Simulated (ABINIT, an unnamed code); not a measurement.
# BeSe (F-43m): modes at Γ and the response to a field, part 2 of 3

Aim: the zone-centre modes of BeSe (F-43m).

ABINIT 10.8.3; DFT PBE, scalar-relativistic, plane waves, SG15 norm-conserving pseudopotentials.

So far. Step 3 (Relaxation): The volume changes by +6.7 % in this run and stands +6.7 % from the first cell. Step 6 (Linear response at Γ): The acoustic modes at Γ come out as far as 4.0 cm⁻¹ from zero, where they should vanish, a small numerical error; the Born charges miss their sum rule by 0.013 e, which is good. The relaxed cell has a = 5.181 Å (conventional setting).

The database entry behind the starting cell differs from later determinations by our own check (about 1.3 % short), so it need not match the best structure at ambient conditions.

### Step 7. Zone-centre analysis

anaddb reads the merged derivatives, imposes the acoustic sum rule and charge neutrality, and adds the LO-TO term along chosen directions.

The input, anaddb.abi:

```
ddb_filepath "gamma_DDB"
output_file "anaddb.abo"
outdata_prefix "anaddb"
asr 1
chneut 1
enunit 2
eivec 1
nph1l 1
qph1l 0.0 0.0 0.0 1.0
dieflag 1
nph2l 3
qph2l 
    1.0 0.0 0.0 0.0
    0.0 0.0 1.0 0.0
    1.0 1.0 1.0 0.0
```

The input, mrgddb.in:

```
gamma_DDB
merged
2
dfpt_gammao_DS2_DDB
gso_DDB
```

The run is started by

```bash
mrgddb < mrgddb.in > mrgddb.log
OMP_NUM_THREADS=1 anaddb anaddb.abi > anaddb.log
```

anaddb.abo, the main output file:

```text
[banners, grids, parts of the stress and lines that vanish by symmetry left out]
-outvars_anaddb: echo values of input variables ----------------------

 Flags :
[...]
Dielectric Tensor and Effective Charges
[...]
Effective charge tensors after
[...]
Phonon wavevector (reduced coordinates) :  0.00000  0.00000  0.00000
 Phonon energies in Hartree :
[...]
Phonon energies in meV     :
-  0.000000E+00  0.000000E+00  0.000000E+00  6.105751E+01  6.105751E+01
-  6.105751E+01
 Phonon frequencies in cm-1    :
-  0.000000E+00  0.000000E+00  0.000000E+00  4.924620E+02  4.924620E+02
-  4.924620E+02
 Phonon frequencies in Thz     :
-  0.000000E+00  0.000000E+00  0.000000E+00  1.476364E+01  1.476364E+01
-  1.476364E+01
 Phonon energies in Kelvin  :
-  0.000000E+00  0.000000E+00  0.000000E+00  7.085430E+02  7.085430E+02
-  7.085430E+02
[...]
-  1  0.00000000E+00  3.85252748E-07 -2.49716508E-03
-     0.00000000E+00  0.00000000E+00  0.00000000E+00
-  2  0.00000000E+00  3.85252756E-07 -2.49716514E-03
-     0.00000000E+00  0.00000000E+00  0.00000000E+00
[...]
-  1  0.00000000E+00 -2.49716508E-03 -3.85252748E-07
-     0.00000000E+00  0.00000000E+00  0.00000000E+00
-  2  0.00000000E+00 -2.49716513E-03 -3.85252756E-07
-     0.00000000E+00  0.00000000E+00  0.00000000E+00
[...]
-  1  2.49716511E-03  0.00000000E+00  0.00000000E+00
-     0.00000000E+00  0.00000000E+00  0.00000000E+00
-  2  2.49716516E-03  0.00000000E+00  0.00000000E+00
-     0.00000000E+00  0.00000000E+00  0.00000000E+00
[...]
-  1  2.60450402E-07  6.02252560E-07 -7.39155579E-03
-     0.00000000E+00  0.00000000E+00  0.00000000E+00
-  2  0.00000000E+00  0.00000000E+00  8.43642916E-04
-     0.00000000E+00  0.00000000E+00  0.00000000E+00
[...]
-  1  1.88882705E-06  7.39155555E-03  6.02319096E-07
-     0.00000000E+00  0.00000000E+00  0.00000000E+00
-  2 -2.15583242E-07 -8.43642889E-04  0.00000000E+00
-     0.00000000E+00  0.00000000E+00  0.00000000E+00
[...]
-  1  7.39155557E-03 -1.88884827E-06  2.60296494E-07
-     0.00000000E+00  0.00000000E+00  0.00000000E+00
-  2 -8.43642891E-04  2.15585664E-07  0.00000000E+00
-     0.00000000E+00  0.00000000E+00  0.00000000E+00
[...]
-     1          0.000000    -0.000000     0.000000     0.000000
-     2         -0.000000     0.000000     0.000000     0.000000
-     3         -0.000000    -0.000000    -0.000000     0.000000
-     4          0.000061     0.000142    -1.739205     1.739205
-     5          0.000444     1.739205     0.000142     1.739205
-     6          1.739205    -0.000444     0.000061     1.739205
[...]
-   1     Real    0.0000E+00  0.0000E+00  0.0000E+00  0.0000E+00  0.0000E+00  0.0000E+00  0.0000E+00
[...]
-   2     Real    0.0000E+00  0.0000E+00  0.0000E+00  0.0000E+00  0.0000E+00  0.0000E+00  0.0000E+00
[...]
-   3     Real    0.0000E+00  0.0000E+00  0.0000E+00  0.0000E+00  0.0000E+00  0.0000E+00  0.0000E+00
[...]
-   4     Real    2.0786E-13  1.1114E-12  1.6741E-04  4.8065E-13 -5.8991E-09 -1.3641E-08  1.6741E-04
[...]
-   5     Real    1.0932E-11  1.6741E-04  1.1117E-12  4.2781E-08  3.4861E-12  1.3642E-08  1.6741E-04
[...]
-   6     Real    1.6741E-04  1.0932E-11  2.0762E-13 -4.2781E-08  5.8956E-09 -1.5066E-12  1.6741E-04
[...]
Phonon at Gamma, with non-analyticity in the
[...]
Phonon energies in Hartree :
[...]
Phonon energies in meV     :
-  0.000000E+00  0.000000E+00  0.000000E+00  6.105751E+01  6.105751E+01
-  6.940022E+01
 Phonon frequencies in cm-1    :
-  0.000000E+00  0.000000E+00  0.000000E+00  4.924620E+02  4.924620E+02
-  5.597505E+02
 Phonon frequencies in Thz     :
-  0.000000E+00  0.000000E+00  0.000000E+00  1.476364E+01  1.476364E+01
-  1.678090E+01
 Phonon energies in Kelvin  :
-  0.000000E+00  0.000000E+00  0.000000E+00  7.085430E+02  7.085430E+02
-  8.053561E+02
[...]
-  1  0.00000000E+00  3.85178417E-07 -2.49716508E-03
-     0.00000000E+00  0.00000000E+00  0.00000000E+00
-  2  0.00000000E+00  3.85178425E-07 -2.49716514E-03
-     0.00000000E+00  0.00000000E+00  0.00000000E+00
[...]
Phonon at Gamma, with non-analyticity in the
[...]
Phonon energies in Hartree :
[...]
Phonon energies in meV     :
-  0.000000E+00  0.000000E+00  0.000000E+00  6.105751E+01  6.105751E+01
-  6.940022E+01
 Phonon frequencies in cm-1    :
-  0.000000E+00  0.000000E+00  0.000000E+00  4.924620E+02  4.924620E+02
-  5.597505E+02
 Phonon frequencies in Thz     :
-  0.000000E+00  0.000000E+00  0.000000E+00  1.476364E+01  1.476364E+01
-  1.678090E+01
 Phonon energies in Kelvin  :
-  0.000000E+00  0.000000E+00  0.000000E+00  7.085430E+02  7.085430E+02
-  8.053561E+02
[...]
Phonon at Gamma, with non-analyticity in the
[...]
Phonon energies in Hartree :
[...]
Phonon energies in meV     :
-  0.000000E+00  0.000000E+00  0.000000E+00  6.105751E+01  6.105751E+01
-  6.940022E+01
 Phonon frequencies in cm-1    :
-  0.000000E+00  0.000000E+00  0.000000E+00  4.924620E+02  4.924620E+02
-  5.597505E+02
 Phonon frequencies in Thz     :
-  0.000000E+00  0.000000E+00  0.000000E+00  1.476364E+01  1.476364E+01
-  1.678090E+01
 Phonon energies in Kelvin  :
-  0.000000E+00  0.000000E+00  0.000000E+00  7.085430E+02  7.085430E+02
-  8.053561E+02
[...]
-  1  0.00000000E+00 -2.49716492E-03  9.86914677E-07
-     0.00000000E+00  0.00000000E+00  0.00000000E+00
-  2  0.00000000E+00 -2.49716497E-03  9.86918742E-07
-     0.00000000E+00  0.00000000E+00  0.00000000E+00
[...]
-  1  2.49716511E-03  0.00000000E+00  0.00000000E+00
-     0.00000000E+00  0.00000000E+00  0.00000000E+00
-  2  2.49716516E-03  0.00000000E+00  0.00000000E+00
-     0.00000000E+00  0.00000000E+00  0.00000000E+00
[...]
-  1  1.22535938E-03  4.50507563E-03 -5.73043501E-03
-     0.00000000E+00  0.00000000E+00  0.00000000E+00
-  2 -1.39857669E-04 -5.14191497E-04  6.54049166E-04
-     0.00000000E+00  0.00000000E+00  0.00000000E+00
[...]
-  1  5.90947482E-03 -4.01592976E-03 -1.89354506E-03
-     0.00000000E+00  0.00000000E+00  0.00000000E+00
-  2 -6.74484061E-04  4.58362325E-04  2.16121737E-04
-     0.00000000E+00  0.00000000E+00  0.00000000E+00
[...]
Direction                     Dielectric constant
[...]
0.00000   0.00000   1.00000      7.87973342
   1.00000   1.00000   1.00000      7.87973342
-
```

This step gave:

* mean static dielectric constant: 7.880
* highest mode moved by the LO-TO term: 559.8 cm⁻¹

No LO-TO term; unit eigenvectors of the mass-weighted matrix, from anaddb's displacements. The modes at Γ (shares of kinetic energy by element, %):

```csv
mode,frequency (cm⁻¹),symmetry,Be %,Se %
1,0.0,acoustic,10,90
2,0.0,acoustic,10,90
3,0.0,acoustic,10,90
4,492.5,T2,90,10
5,492.5,T2,90,10
6,492.5,T2,90,10
```

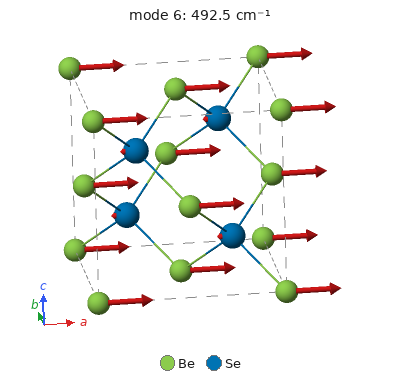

Displacement patterns of mode 6 at Γ; arrows are exaggerated. Bonds to atoms that aren't drawn are left out. Some periodic images of atoms are drawn too.

Trace of the oscillator strength, degenerate modes summed. Lines of the infrared spectrum (strongest = 100):

| position (cm⁻¹) | lines merged | IR intensity, relative |
| --- | --- | --- |
| 492 | 3 | 100 |

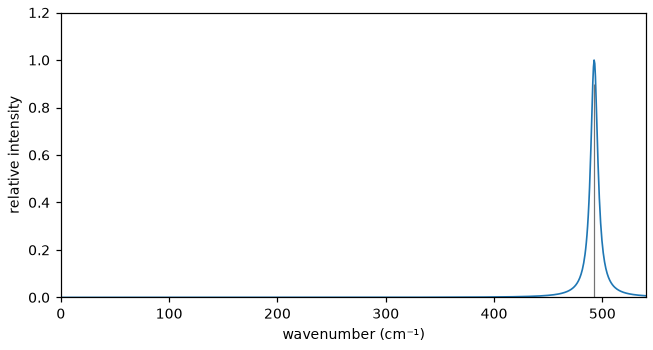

The infrared spectrum, broadened with Lorentzians of width 8 cm⁻¹; bars mark the lines.

Static dielectric tensor (ions relaxed, fixed cell):

```
7.88 0.00 0.00
0.00 7.88 0.00
0.00 0.00 7.88
```

The rule moves no optical mode by more than 0.1 cm⁻¹.

### Step 8. Sum rules set otherwise (asr 0)

Without the rule the raw error of the acoustic modes shows.

Edit anaddb.abi of step 7 so:

```diff
@@ -3,4 +3,4 @@
 outdata_prefix "anaddb"
-asr 1
-chneut 1
+asr 0
+chneut 0
 enunit 2
```

mrgddb.in is that of step 7.

anaddb.abo, the main output file:

```text
[banners, grids, parts of the stress and lines that vanish by symmetry left out]
-outvars_anaddb: echo values of input variables ----------------------

 Flags :
[...]
Dielectric Tensor and Effective Charges
[...]
Effective charge tensors after
[...]
Phonon wavevector (reduced coordinates) :  0.00000  0.00000  0.00000
 Phonon energies in Hartree :
[...]
Phonon energies in meV     :
-  4.899402E-01  4.899402E-01  4.899402E-01  6.105741E+01  6.105741E+01
-  6.105741E+01
 Phonon frequencies in cm-1    :
-  3.951635E+00  3.951635E+00  3.951635E+00  4.924612E+02  4.924612E+02
-  4.924612E+02
 Phonon frequencies in Thz     :
-  1.184670E-01  1.184670E-01  1.184670E-01  1.476362E+01  1.476362E+01
-  1.476362E+01
 Phonon energies in Kelvin  :
-  5.685520E+00  5.685520E+00  5.685520E+00  7.085418E+02  7.085418E+02
-  7.085418E+02
[...]
-  1  0.00000000E+00 -6.18931756E-07 -2.49735556E-03
-     0.00000000E+00  0.00000000E+00  0.00000000E+00
-  2  0.00000000E+00 -6.18879160E-07 -2.49714334E-03
-     0.00000000E+00  0.00000000E+00  0.00000000E+00
[...]
-  1  1.78809562E-07 -2.49735556E-03  6.18932931E-07
-     0.00000000E+00  0.00000000E+00  0.00000000E+00
-  2  1.78794367E-07 -2.49714333E-03  6.18880335E-07
-     0.00000000E+00  0.00000000E+00  0.00000000E+00
[...]
-  1  2.49735563E-03  1.78813631E-07  0.00000000E+00
-     0.00000000E+00  0.00000000E+00  0.00000000E+00
-  2  2.49714341E-03  1.78798435E-07  0.00000000E+00
-     0.00000000E+00  0.00000000E+00  0.00000000E+00
[...]
-  1  0.00000000E+00  0.00000000E+00  7.39149145E-03
-     0.00000000E+00  0.00000000E+00  0.00000000E+00
-  2  0.00000000E+00  0.00000000E+00 -8.43707287E-04
-     0.00000000E+00  0.00000000E+00  0.00000000E+00
[...]
-  1  9.07057071E-07 -7.39149139E-03  0.00000000E+00
-     0.00000000E+00  0.00000000E+00  0.00000000E+00
-  2 -1.03536704E-07  8.43707281E-04  0.00000000E+00
-     0.00000000E+00  0.00000000E+00  0.00000000E+00
[...]
-  1  7.39149139E-03  9.07057071E-07  0.00000000E+00
-     0.00000000E+00  0.00000000E+00  0.00000000E+00
-  2 -8.43707281E-04 -1.03536704E-07  0.00000000E+00
-     0.00000000E+00  0.00000000E+00  0.00000000E+00
[...]
-     1         -0.000000     0.000002     0.009051     0.009051
-     2         -0.000001     0.009051    -0.000002     0.009051
-     3         -0.009051    -0.000001    -0.000000     0.009051
-     4         -0.000000     0.000000     1.733526     1.733526
-     5          0.000213    -1.733526     0.000000     1.733526
-     6          1.733526     0.000213     0.000000     1.733526
[...]
-   1     Real    0.0000E+00  0.0000E+00  1.0217E-09  0.0000E+00  0.0000E+00  2.5321E-13  1.0217E-09
[...]
-   2     Real    0.0000E+00  1.0217E-09  0.0000E+00 -7.3152E-14  0.0000E+00 -2.5321E-13  1.0217E-09
[...]
-   3     Real    1.0217E-09  0.0000E+00  0.0000E+00  7.3154E-14  0.0000E+00  0.0000E+00  1.0217E-09
[...]
-   4     Real    0.0000E+00  0.0000E+00  1.6632E-04  0.0000E+00  0.0000E+00  0.0000E+00  1.6632E-04
[...]
-   5     Real    2.5047E-12  1.6632E-04  0.0000E+00 -2.0410E-08  0.0000E+00  0.0000E+00  1.6632E-04
[...]
-   6     Real    1.6632E-04  2.5047E-12  0.0000E+00  2.0410E-08  0.0000E+00  0.0000E+00  1.6632E-04
[...]
Phonon at Gamma, with non-analyticity in the
[...]
Phonon energies in Hartree :
[...]
Phonon energies in meV     :
-  4.899402E-01  4.899402E-01  4.951667E-01  6.105741E+01  6.105741E+01
-  6.934889E+01
 Phonon frequencies in cm-1    :
-  3.951635E+00  3.951635E+00  3.993789E+00  4.924612E+02  4.924612E+02
-  5.593365E+02
 Phonon frequencies in Thz     :
-  1.184670E-01  1.184670E-01  1.197308E-01  1.476362E+01  1.476362E+01
-  1.676849E+01
 Phonon energies in Kelvin  :
-  5.685520E+00  5.685520E+00  5.746171E+00  7.085418E+02  7.085418E+02
-  8.047604E+02
[...]
-  1  0.00000000E+00  6.18738464E-07  2.49735556E-03
-     0.00000000E+00  0.00000000E+00  0.00000000E+00
-  2  0.00000000E+00  6.18685885E-07  2.49714334E-03
-     0.00000000E+00  0.00000000E+00  0.00000000E+00
[...]
Phonon at Gamma, with non-analyticity in the
[...]
Phonon energies in Hartree :
[...]
Phonon energies in meV     :
-  4.899402E-01  4.899402E-01  4.951667E-01  6.105741E+01  6.105741E+01
-  6.934889E+01
 Phonon frequencies in cm-1    :
-  3.951635E+00  3.951635E+00  3.993789E+00  4.924612E+02  4.924612E+02
-  5.593365E+02
 Phonon frequencies in Thz     :
-  1.184670E-01  1.184670E-01  1.197308E-01  1.476362E+01  1.476362E+01
-  1.676849E+01
 Phonon energies in Kelvin  :
-  5.685520E+00  5.685520E+00  5.746171E+00  7.085418E+02  7.085418E+02
-  8.047604E+02
[...]
Phonon at Gamma, with non-analyticity in the
[...]
Phonon energies in Hartree :
[...]
Phonon energies in meV     :
-  4.899402E-01  4.899402E-01  4.951667E-01  6.105741E+01  6.105741E+01
-  6.934889E+01
 Phonon frequencies in cm-1    :
-  3.951635E+00  3.951635E+00  3.993789E+00  4.924612E+02  4.924612E+02
-  5.593365E+02
 Phonon frequencies in Thz     :
-  1.184670E-01  1.184670E-01  1.197308E-01  1.476362E+01  1.476362E+01
-  1.676849E+01
 Phonon energies in Kelvin  :
-  5.685520E+00  5.685520E+00  5.746171E+00  7.085418E+02  7.085418E+02
-  8.047604E+02
[...]
-  1  2.02411672E-03 -1.22561110E-03 -7.98507430E-04
-     0.00000000E+00  0.00000000E+00  0.00000000E+00
-  2  2.02394472E-03 -1.22550695E-03 -7.98439573E-04
-     0.00000000E+00  0.00000000E+00  0.00000000E+00
[...]
-  1  1.44422771E-03  1.44422658E-03  1.44422620E-03
-     0.00000000E+00  0.00000000E+00  0.00000000E+00
-  2  1.44145564E-03  1.44145450E-03  1.44145412E-03
-     0.00000000E+00  0.00000000E+00  0.00000000E+00
[...]
-  1  1.22507287E-03  4.50522384E-03 -5.73029671E-03
-     0.00000000E+00  0.00000000E+00  0.00000000E+00
-  2 -1.39836854E-04 -5.14252125E-04  6.54088979E-04
-     0.00000000E+00  0.00000000E+00  0.00000000E+00
[...]
-  1  5.90948055E-03 -4.01568450E-03 -1.89379605E-03
-     0.00000000E+00  0.00000000E+00  0.00000000E+00
-  2 -6.74542051E-04  4.58373293E-04  2.16168758E-04
-     0.00000000E+00  0.00000000E+00  0.00000000E+00
[...]
Direction                     Dielectric constant
[...]
0.00000   0.00000   1.00000      7.86810676
   1.00000   1.00000   1.00000      7.86810676
-
```

Read from the output:

```
mean static dielectric constant : 7.868
```

Zone-centre frequencies as printed; negative means imaginary. Modes:

```
mode  frequency (cm⁻¹)
   1              3.95
   2              3.95
   3              3.95
   4             492.5
   5             492.5
   6             492.5
```

(Part 2 of 3 ends here.)

[Host names and launcher messages were left out of these logs when they were recorded.]

[Logs are printed without paths, hosts, clocks, repeated set-up lines and the standing remarks that a program may print on its own settings, such as how far it seeks lower states.]

[Hosts, paths, dates, database ids (printed as entryN), source tags and the programs' standing remarks are cut or masked in the printed files.]
